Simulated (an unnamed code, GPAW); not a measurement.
**Optical response of a layer of BiSb (model structure)**

A sheet has no bulk dielectric constant, so the results for BiSb (model structure) are given per area. The cell was made here by substitution or stacking, whether or not such a phase is known. The cell is first relaxed with the unnamed code.

Calculated with GPAW 26.7.0; DFT, revPBE, plane-wave PAW (GPAW data sets), scalar-relativistic, RPA, optical limit.

## (1) Starting point

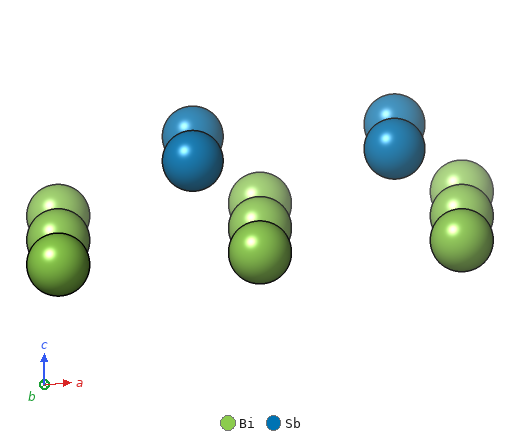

Start, viewed nearly edge on; bismuth green, antimony blue. 2×2×1 cells are drawn. Some periodic images of atoms are drawn too.

The cell holds 2 atoms: 1 Bi and 1 Sb. Cell: a = 4.477 Å, b = 4.477 Å, c = 26.866 Å, α = 90.0°, β = 90.0°, γ = 60.0°. All As replaced by Bi in a single layer of SbAs. Vacuum lies along c. The height across the vacuum is the one that the program set for its solve, not the one typed.

## (2) Relaxation

The structure was built or cut out here, so it is relaxed before any spectrum is computed.

This step: DFT, revPBE, plane-wave PAW, default files, scalar-relativistic, relaxation (unnamed code).

input.yaml

```yaml
crystal:
  lattice:
    - [4.4766983149, 2.9e-09, 0.0]
    - [2.2383491549, 3.8769344672, 0.0]
    - [0.0, 0.0, 17.39222307]
  atoms:
    - { symbol: Bi, position: [0.0, 0.0, 0.45592673] }
    - { symbol: Sb, position: [0.6666666667, 0.6666666667, 0.54407327] }
  periodic: [true, true, false]
kpoints:
  mp_grid: { grid: [6, 6, 1] }
scf:
  occupations: { method: fermi_dirac, width: 0.05 }
hamiltonian:
  xc: revpbe
output:
  forces: true
  stress: true
relax:
  f_tol: 0.02
  max_steps: 50
  cell: {}
```

Launch:

```console
$ dft run input.yaml --threads 1 --pin off --max-ram 4096MiB --backend cpu --events-out ev --progress --plain --runs-dir out
```

Numbers of over 12 decimals in the logs are rounded to 6 here.

The program printed:

```text
Warning: crystal.periodic: the lattice vector that does not repeat stood 0.000° off the slab's normal, 17.392 Å along it as the deck builds it. The run solves the slab on a vector along the normal, 26.866 Å long, with every atom where it was (on the deck's vector they left 15.86 Å outside them, and the widest stretch free of ions among them is 1.53 Å). A fractional position that the run reports is one of the run's ce [...]
crystal.periodic: the lattice vector that does not repeat stood 0.000° off the slab's normal, 17.392 Å along it as the deck builds it. The run solves the slab on a vector along the normal, 26.866 Å long, with every atom where it was (on the deck's vector they left 15.86 Å outside them, and the widest stretch free of ions among them is 1.53 Å). A fractional position that the run reports is one of the run's cell, which [...]
Engine: dft, aarch64-unknown-linux-gnu
Pseudopotentials: kind: paw
Pseudopotential: Bi, paw, valence charge 15, recommended cutoff 420 eV (normal), Bi.paw
Pseudopotential: Sb, paw, valence charge 15, recommended cutoff 420 eV (normal), Sb.paw
Functional definition: revPBE
  parameter kappa = 1.245
  parameter beta = 0.066725
  exchange = pbe_x(kappa = kappa, mu = beta*pi^2/3)
  correlation = pbe_c(beta = beta)
Crystal: 2 atoms, lattice volume = 466.285 Å³
Basis set: ecut = 420 eV, 9095 PW (Γ), exchange–correlation on 60×60×360 points (8 copies of the dense FFT grid, shifted against one another)
Bands: 19, of which v1, the nominal top of the filled ones, is band 15 counted from 1 (14 counted from 0)
Symmetry: 6 space group operations
Space group: P3m1 (ITA 156), of the structure as read, at distance tolerance 7.8e-5 Å
k-points: 7 of 36 (time reversal used)
Non-local potential: Bi, projectors of the file, l = 0: 2, l = 1: 2, l = 2: 2, l = 3: 2
Non-local potential: Sb, projectors of the file, l = 0: 2, l = 1: 2, l = 2: 2, l = 3: 2
PAW form: soft (Blöchl's): semilocal exchange-correlation on the pseudo side does not see the compensation charge
PAW frozen core: Bi, regenerated for the run's functional, and the local potential with it (the file was generated under x = pbe(κ = 0.804, μ = 0.219515), c = pbe(β = 0.066725))
PAW frozen core: Sb, regenerated for the run's functional, and the local potential with it (the file was generated under x = pbe(κ = 0.804, μ = 0.219515), c = pbe(β = 0.066725))
PAW one-centre angular grid: Bi, 590 points (default); XC on 64 Gauss nodes
PAW one-centre angular grid: Sb, 590 points (default); XC on 64 Gauss nodes
Initial density: superposition of atomic densities (neutral atoms: chi_scale 0, normalization atom), corrected by the library's trained network
Initial wavefunctions: pseudopotential atomic-orbital guess
Functional: x = revpbe(κ = 1.245, μ = 0.219515), c = pbe(β = 0.066725)
SCF iter   1: F=—  HF=-18898.185898 eV  |F-HF|=—  |Δ(HF+E_count)|=         —  Δρ=9.32e-4  dr2=2.61e-2  ethr=1.77e-3  ⟨swp⟩=12.1  Hψ=1021  notcnv=0
preconditioner: auto → Resta (q_TF=auto, 1.727 Å⁻¹)  ε∞=1.5  [insulator: Δε(μ)=0.484 eV  Ē_g=7.785 eV  σ=0.050 eV  W_gap=0.98  n_scr=44 (ndim 8)  ℏωp=5.4 eV  f_vac=0.782  D(μ)=0.03/eV (n_scr^D=0)  ε∞_Penn≈1.5  vacuum switching on, ρ_ref=4.4e-3 e/Å³]
SCF iter   2: F=—  HF=-18898.192966 eV  |F-HF|=—  |Δ(HF+E_count)|=   7.07e-3  Δρ=1.36e-3  dr2=8.61e-2  ethr=8.71e-5  ⟨swp⟩=4.0  Hψ=358  notcnv=0
SCF iter   3: F=—  HF=-18898.184414 eV  |F-HF|=—  |Δ(HF+E_count)|=   8.55e-3  Δρ=3.24e-4  dr2=3.65e-3  ethr=8.71e-5  ⟨swp⟩=3.6  Hψ=211  notcnv=0
SCF iter   4: F=—  HF=-18898.184385 eV  |F-HF|=—  |Δ(HF+E_count)|=   2.88e-5  Δρ=1.17e-4  dr2=8.23e-5  ethr=1.22e-5  ⟨swp⟩=2.3  Hψ=189  notcnv=0
SCF iter   5: F=—  HF=-18898.184588 eV  |F-HF|=—  |Δ(HF+E_count)|=   2.03e-4  Δρ=3.62e-5  dr2=7.29e-6  ethr=2.74e-7  ⟨swp⟩=3.4  Hψ=263  notcnv=0
SCF iter   6: F=—  HF=-18898.184601 eV  |F-HF|=—  |Δ(HF+E_count)|=   1.28e-5  Δρ=8.34e-6  dr2=3.57e-7  ethr=2.43e-8  ⟨swp⟩=2.4  Hψ=253  notcnv=0
SCF iter   7: F=-18898.184601 eV  HF=-18898.184601 eV  |F-HF|=7.89e-9  |Δ(HF+E_count)|=   6.66e-7  Δρ=1.53e-6  dr2=2.34e-8  ethr=3.33e-10  ⟨swp⟩=7.7  Hψ=682  notcnv=0
SCF 1 converged in 7 iterations: F = -18898.184601 eV  dr2 = 2.34e-8
  greatest PAW one-centre occupation: 0.995 electrons in one spin orbital (limit 2), on the Sb atom at site 1 (counted from 0), in its partial waves of l = 2
relax step   1: F+E_penalty+E_count = -18898.18460119 eV  Δ(F+E_penalty+E_count) = +0.000e0 eV  max|allowed force component| = 5.025e-1 eV/Å  Δτ_max = 0.0000 Å  P = -0.794 N/m  Ω = 466.285 Å³  fix = [c, alpha, beta]  reactions: c +0.000 N/m  (7 SCF iters, dr2 threshold 1.00e-7 eV, accepted)
Crystal: 2 atoms, lattice volume = 444.220 Å³
Basis set: ecut = 420 eV, 8747 PW (Γ), exchange–correlation on 60×60×360 points (8 copies of the dense FFT grid, shifted against one another)
Initial density: handed on by an earlier stage of this run
Initial wavefunctions: those handed on with the density
iter 1 solved again at ethr=1.95e-4 eV; its pass at ethr=3.10e-3 eV (dr2=5.85e-2 eV) is discarded
SCF iter   1: F=—  HF=-18898.167076 eV  |F-HF|=—  |Δ(HF+E_count)|=         —  Δρ=2.66e-3  dr2=6.05e-2  ethr=1.95e-4  ⟨swp⟩=2.3  Hψ=1080  notcnv=0
preconditioner: auto → Resta (q_TF=auto, 1.741 Å⁻¹)  ε∞=1.5  [insulator: Δε(μ)=0.899 eV  Ē_g=7.540 eV  σ=0.050 eV  W_gap=1.00  n_scr=44 (ndim 8)  ℏωp=5.6 eV  f_vac=0.767  D(μ)=0.00/eV (n_scr^D=0)  ε∞_Penn≈1.5  vacuum switching on, ρ_ref=4.1e-3 e/Å³]
SCF iter   2: F=—  HF=-18898.152830 eV  |F-HF|=—  |Δ(HF+E_count)|=   1.42e-2  Δρ=1.54e-3  dr2=3.33e-2  ethr=1.95e-4  ⟨swp⟩=4.0  Hψ=295  notcnv=0
SCF iter   3: F=—  HF=-18898.161042 eV  |F-HF|=—  |Δ(HF+E_count)|=   8.21e-3  Δρ=1.63e-3  dr2=1.31e-1  ethr=1.11e-4  ⟨swp⟩=3.7  Hψ=250  notcnv=0  recentre
SCF iter   4: F=—  HF=-18898.149593 eV  |F-HF|=—  |Δ(HF+E_count)|=   1.14e-2  Δρ=6.07e-4  dr2=1.49e-3  ethr=1.11e-4  ⟨swp⟩=3.0  Hψ=197  notcnv=0
SCF iter   5: F=—  HF=-18898.149496 eV  |F-HF|=—  |Δ(HF+E_count)|=   9.69e-5  Δρ=7.34e-5  dr2=2.78e-5  ethr=4.98e-6  ⟨swp⟩=3.3  Hψ=284  notcnv=0
SCF iter   6: F=—  HF=-18898.149568 eV  |F-HF|=—  |Δ(HF+E_count)|=   7.24e-5  Δρ=1.55e-5  dr2=1.97e-6  ethr=9.28e-8  ⟨swp⟩=3.3  Hψ=263  notcnv=0
SCF iter   7: F=-18898.149569 eV  HF=-18898.149569 eV  |F-HF|=8.09e-8  |Δ(HF+E_count)|=   6.64e-7  Δρ=5.06e-6  dr2=1.41e-7  ethr=6.67e-10  ⟨swp⟩=5.1  Hψ=724  notcnv=0
SCF 2 converged in 7 iterations: F = -18898.149569 eV  dr2 = 1.41e-7
relax step   2: F+E_penalty+E_count = -18898.14956912 eV  Δ(F+E_penalty+E_count) = +3.503e-2 eV  max|allowed force component| = 1.141e0 eV/Å  Δτ_max = 0.1379 Å  P = -1.287 N/m  Ω = 444.220 Å³  energy of the carried Pulay correction = +5.993e-4 eV  fix = [c, alpha, beta]  (7 SCF iters, dr2 threshold 2.00e-7 eV, rejected (line search))
Crystal: 2 atoms, lattice volume = 450.732 Å³
Basis set: ecut = 420 eV, 8855 PW (Γ), exchange–correlation on 60×60×360 points (8 copies of the dense FFT grid, shifted against one another)
iter 1 solved again at ethr=6.55e-5 eV; its pass at ethr=3.10e-3 eV (dr2=1.97e-2 eV) is discarded
SCF iter   1: F=—  HF=-18898.243340 eV  |F-HF|=—  |Δ(HF+E_count)|=         —  Δρ=1.56e-3  dr2=1.95e-2  ethr=6.55e-5  ⟨swp⟩=2.4  Hψ=1111  notcnv=0
preconditioner: auto → Resta (q_TF=auto, 1.737 Å⁻¹)  ε∞=1.5  [insulator: Δε(μ)=0.900 eV  Ē_g=7.693 eV  σ=0.050 eV  W_gap=1.00  n_scr=44 (ndim 8)  ℏωp=5.5 eV  f_vac=0.778  D(μ)=0.00/eV (n_scr^D=0)  ε∞_Penn≈1.5  vacuum switching on, ρ_ref=4.3e-3 e/Å³]
SCF iter   2: F=—  HF=-18898.237693 eV  |F-HF|=—  |Δ(HF+E_count)|=   5.65e-3  Δρ=8.62e-4  dr2=5.60e-3  ethr=6.51e-5  ⟨swp⟩=3.1  Hψ=270  notcnv=0
SCF iter   3: F=—  HF=-18898.239176 eV  |F-HF|=—  |Δ(HF+E_count)|=   1.48e-3  Δρ=7.19e-4  dr2=2.29e-2  ethr=1.87e-5  ⟨swp⟩=4.0  Hψ=285  notcnv=0  recentre
SCF iter   4: F=—  HF=-18898.236886 eV  |F-HF|=—  |Δ(HF+E_count)|=   2.29e-3  Δρ=2.80e-4  dr2=3.98e-4  ethr=1.87e-5  ⟨swp⟩=2.6  Hψ=178  notcnv=0
SCF iter   5: F=—  HF=-18898.236863 eV  |F-HF|=—  |Δ(HF+E_count)|=   2.27e-5  Δρ=4.27e-5  dr2=7.75e-6  ethr=1.33e-6  ⟨swp⟩=2.1  Hψ=177  notcnv=0
SCF iter   6: F=—  HF=-18898.236876 eV  |F-HF|=—  |Δ(HF+E_count)|=   1.25e-5  Δρ=9.68e-6  dr2=5.22e-7  ethr=2.58e-8  ⟨swp⟩=3.1  Hψ=276  notcnv=0
SCF iter   7: F=—  HF=-18898.236921 eV  |F-HF|=—  |Δ(HF+E_count)|=   4.52e-5  Δρ=2.93e-6  dr2=3.65e-8  ethr=1.74e-9  ⟨swp⟩=3.7  Hψ=289  notcnv=0
SCF iter   8: F=—  HF=-18898.236921 eV  |F-HF|=—  |Δ(HF+E_count)|=   4.51e-8  Δρ=9.24e-7  dr2=4.59e-9  ethr=1.22e-10  ⟨swp⟩=2.7  Hψ=252  notcnv=0
SCF iter   9: F=—  HF=-18898.236921 eV  |F-HF|=—  |Δ(HF+E_count)|=   5.52e-9  Δρ=2.23e-7  dr2=3.09e-10  ethr=1.53e-11  ⟨swp⟩=3.0  Hψ=252  notcnv=0
SCF iter  10: F=-18898.236921 eV  HF=-18898.236921 eV  |F-HF|=4.73e-11  |Δ(HF+E_count)|=  4.91e-10  Δρ=5.54e-8  dr2=1.05e-11  ethr=1.00e-12  ⟨swp⟩=7.6  Hψ=932  notcnv=0
SCF 3 converged in 10 iterations: F = -18898.236921 eV  dr2 = 1.05e-11
relax step   3: F+E_penalty+E_count = -18898.23692106 eV  Δ(F+E_penalty+E_count) = -5.232e-2 eV  max|allowed force component| = 1.208e-1 eV/Å  Δτ_max = 0.0571 Å  P = -0.835 N/m  Ω = 450.732 Å³  energy of the carried Pulay correction = +4.194e-4 eV  fix = [c, alpha, beta]  reactions: c -0.000 N/m  (10 SCF iters, accepted)
[...]
relax step   4: F+E_penalty+E_count = -18898.25067490 eV  Δ(F+E_penalty+E_count) = -1.375e-2 eV  max|allowed force component| = 1.818e-1 eV/Å  Δτ_max = 0.0135 Å  P = -0.526 N/m  Ω = 439.699 Å³  energy of the carried Pulay correction = +7.256e-4 eV  fix = [c, alpha, beta]  reactions: c -0.000 N/m  (6 SCF iters, dr2 threshold 2.00e-7 eV, accepted)
[...]
relax step   5: F+E_penalty+E_count = -18898.25797868 eV  Δ(F+E_penalty+E_count) = -7.304e-3 eV  max|allowed force component| = 5.385e-2 eV/Å  Δτ_max = 0.0014 Å  P = -0.027 N/m  Ω = 428.543 Å³  energy of the carried Pulay correction = +1.043e-3 eV  fix = [c, alpha, beta]  reactions: c -0.000 N/m  (7 SCF iters, dr2 threshold 2.00e-7 eV, accepted)
[...]
relax step   6: F+E_penalty+E_count = -18898.25816175 eV  Δ(F+E_penalty+E_count) = -1.831e-4 eV  max|allowed force component| = 5.465e-3 eV/Å  Δτ_max = 0.0034 Å  P = +0.001 N/m  Ω = 428.817 Å³  energy of the carried Pulay correction = +1.035e-3 eV  fix = [c, alpha, beta]  reactions: c +0.000 N/m  (5 SCF iters, dr2 threshold 1.81e-7 eV, accepted)
Initial wavefunctions: pseudopotential atomic-orbital guess (no wavefunctions were taken with the density)
iter 1 solved again at ethr=1.05e-6 eV; its pass at ethr=3.10e-3 eV (dr2=3.15e-4 eV) is discarded
SCF iter   1: F=—  HF=-18898.257162 eV  |F-HF|=—  |Δ(HF+E_count)|=         —  Δρ=3.83e-5  dr2=1.05e-6  ethr=1.05e-6  ⟨swp⟩=5.0  Hψ=1526  notcnv=0
eigensolver tolerance schedule: the retry pair's looser diagonalisation over-reported the residual by 298.56 of it (diagonalisation noise at 0.11 of the residual, at the tolerance the schedule requests for it); recorded, not acted on — ethr = c·dr2/N_el stays at c = 1.0e-1
preconditioner: auto → Resta (q_TF=auto, 1.751 Å⁻¹)  ε∞=1.5  [insulator: Δε(μ)=0.986 eV  Ē_g=7.850 eV  σ=0.050 eV  W_gap=1.00  n_scr=32 (ndim 8)  ℏωp=5.7 eV  f_vac=0.774  D(μ)=0.00/eV (n_scr^D=0)  ε∞_Penn≈1.5  vacuum switching on, ρ_ref=4.5e-3 e/Å³]
SCF iter   2: F=—  HF=-18898.257061 eV  |F-HF|=—  |Δ(HF+E_count)|=   1.00e-4  Δρ=1.90e-5  dr2=2.39e-7  ethr=3.51e-9  ⟨swp⟩=3.7  Hψ=302  notcnv=0
SCF iter   3: F=—  HF=-18898.257062 eV  |F-HF|=—  |Δ(HF+E_count)|=   5.85e-7  Δρ=3.74e-6  dr2=2.83e-7  ethr=7.97e-10  ⟨swp⟩=2.7  Hψ=252  notcnv=0
SCF iter   4: F=—  HF=-18898.257062 eV  |F-HF|=—  |Δ(HF+E_count)|=   1.33e-8  Δρ=2.33e-6  dr2=1.32e-7  ethr=7.97e-10  ⟨swp⟩=2.4  Hψ=162  notcnv=0
SCF iter   5: F=—  HF=-18898.257062 eV  |F-HF|=—  |Δ(HF+E_count)|=   5.44e-9  Δρ=9.96e-7  dr2=1.26e-8  ethr=4.41e-10  ⟨swp⟩=1.9  Hψ=141  notcnv=0
SCF iter   6: F=—  HF=-18898.257062 eV  |F-HF|=—  |Δ(HF+E_count)|=  6.84e-10  Δρ=2.09e-7  dr2=4.31e-10  ethr=4.21e-11  ⟨swp⟩=2.4  Hψ=173  notcnv=0
SCF iter   7: F=-18898.257062 eV  HF=-18898.257062 eV  |F-HF|=3.64e-11  |Δ(HF+E_count)|=  1.06e-10  Δρ=4.45e-8  dr2=1.26e-11  ethr=1.00e-12  ⟨swp⟩=8.6  Hψ=969  notcnv=0
SCF 7 converged in 7 iterations: F = -18898.257062 eV  dr2 = 1.26e-11
relax step   7: F+E_penalty+E_count = -18898.25706193 eV  Δ(F+E_penalty+E_count) = +1.100e-3 eV  max|allowed force component| = 5.350e-3 eV/Å  Δτ_max = 0.0000 Å  P = +0.001 N/m  Ω = 428.817 Å³  fix = [c, alpha, beta]  reactions: c +0.000 N/m  stress off target by 8.82e-4 N/m on what of the cell is left free  SCF on the basis re-selected at this cell (its energy is not comparable with the rows above)  (7 SCF iters)
basis re-selected at this cell: Δ(F+E_penalty+E_count) = +1.100e-3 eV, ΔP = +0.000 N/m vs the last step (what re-selecting the basis moved, of the pressure what is left beyond the Pulay correction that the steps carried, after the strain that the cell walked since its last selection, with what the two solves' SCF thresholds leave and, on support functions, any second-order correction that the steps lacked; it is no m [...]
SCF converged after 7 iterations
Free energy (F): -18898.257062 eV
Harris-Foulkes:  -18898.257062 eV  (|F-HF|=3.64e-11)
Internal energy: -18898.257057 eV  (E = F + TS)
E sigma→0 (E₀):  -18898.257060 eV
Entropy (-TS):   -0.000005 eV (-0.002 meV/atom)
Fermi energy:    -3.984000 eV
--- Per-component energies (eV) ---
  E_band       = -687.541489
  E_kinetic    = 507.450076
  E_local      = -31872.329410  (includes V_loc(G=0)·N_el)
  E_nonlocal   = 920.814765
  E_hartree    = 15387.248241
  E_xc         = -288.495398
  E_vxc        = -237.974177  (∫ρ·V_xc dr)
  E_paw        = -15255.910032  (= ΣΔE_a)
  E_vpaw       = -779.998946  (= ΣTr[D̂ρ^β])
  E_aug_tail   = -0.000421  (compensation charges beyond the density's cutoff)
  E_ewald      = 11702.930977
  E_core_change = 0.034144  (= ΣΔE_core)
  E_smearing   = -0.000005  (= −TS)
  E_closure    = 0.000000  (closes the sum)
  Σ components = -18898.257062   (vs F -18898.257062, Δ=0.00e0)
--- Forces (eV/Å), atoms counted from 1 ---
  atom   1  Bi     0.00000000     0.00000000     0.00535056
  atom   2  Sb    -0.00000000    -0.00000000    -0.00535036
  max |Σ_I F_I| component: 2.00e-7 eV/Å
--- 2D stress c σ (N/m, compression-positive) ---
        0.000882      -0.000000      -0.000000
       -0.000000       0.000882       0.000000
       -0.000000       0.000000       0.000000
  P = ½ c Tr σ = 0.0009 N/m
--- Relaxed structure (6 steps of the walk, 5 accepted, 1 SCFs on fresh bases) ---
  F+E_penalty+E_count = -18898.25706193 eV   max|allowed force component| = 5.350e-3 eV/Å   (the final SCF, on the basis selected at the relaxed cell)
  cell:  # Å, volume = 428.8166 Å³
    - [4.293070, 2.802376856546654e-9, 0]
    - [2.146535, 3.717908, 0]
    - [0, 0, 26.866129]
  atoms:
    - { symbol: Bi, position: [-1.1102230246574683e-16, -3.700743415524894e-17, 0.292598] }
    - { symbol: Sb, position: [0.666667, 0.666667, 0.354769] }
```

Run time: 31 s. Hardware: 1 thread of Arm Neoverse V2, shared host; peak memory 0.5 GiB.

With the open boundary the program solves in a cell lengthened to 26.9 Å along the normal; volumes below are of that cell.

The steps of the relaxation:

```
step  energy less that of the first step (eV)  largest force component (eV/Å)  volume (Å³)
   1                                   0.0000                          0.5025       466.28
   2                                   0.0350                          1.1408       444.22
   3                                  -0.0523                          0.1208       450.73
   4                                  -0.0661                          0.1818       439.70
   5                                  -0.0734                          0.0539       428.54
   6                                  -0.0736                          0.0055       428.82
  7*                                  -0.0725                          0.0053       428.82
```

Relaxation steps marked * repeat the geometry before them on a plane-wave basis chosen anew for their cell, so energy and pressure can jump there. Relaxation step 2 was tried and not accepted.

The run keeps the 6 symmetry operations that it works with, so distortions that break them were not tested.

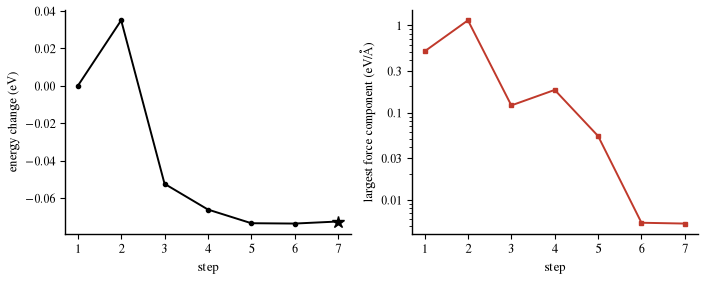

Energy and largest force along the relaxation. Stars mark steps on a basis chosen anew.

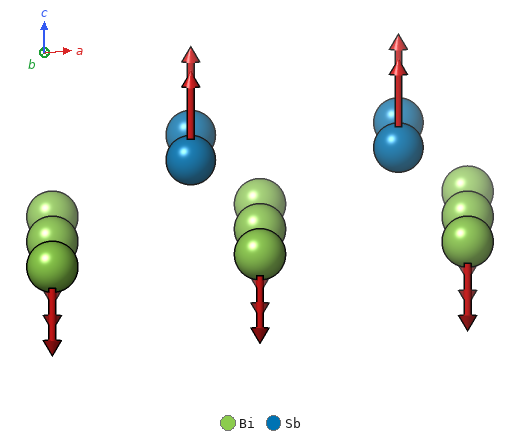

Displacements in the relaxation, exaggerated, measured against the changing cell; the longest in the cell stands for 0.07 Å. 2×2×1 cells are drawn. Some periodic images of atoms are drawn too.

```
cell as run  before  after  change
      a (Å)   4.477  4.293  -4.1 %
      b (Å)   4.477  4.293  -4.1 %
```

The atoms that moved most (Å, along periodic axes as changes of fractional coordinates times the final cell, across vacuum about the mean position):

```
atom     dx     dy      dz  length
 Bi1  0.000  0.000  -0.069   0.069
 Sb2  0.000  0.000   0.069   0.069
```

The relaxed structure:

```
Bi Sb
1.0
     4.29307    0.00000    0.00000
     2.14653    3.71791    0.00000
     0.00000    0.00000   26.86613
Bi Sb
1 1
Direct
  0.00000 0.00000 0.29260
  0.66667 0.66667 0.35477
```

The relaxation ends with a largest force component of 0.0053 eV/Å.

(Part 1 of 2 ends here.)

[Machine, clock and banner lines and Python warnings are left out of the logs.]

[Logs are printed without paths, hosts, clocks, repeated set-up lines and the standing remarks that a program may print on its own settings, such as how far it seeks lower states.]

[Hosts, paths, dates, database ids (printed as entryN), source tags and the programs' standing remarks are cut or masked in the printed files.]
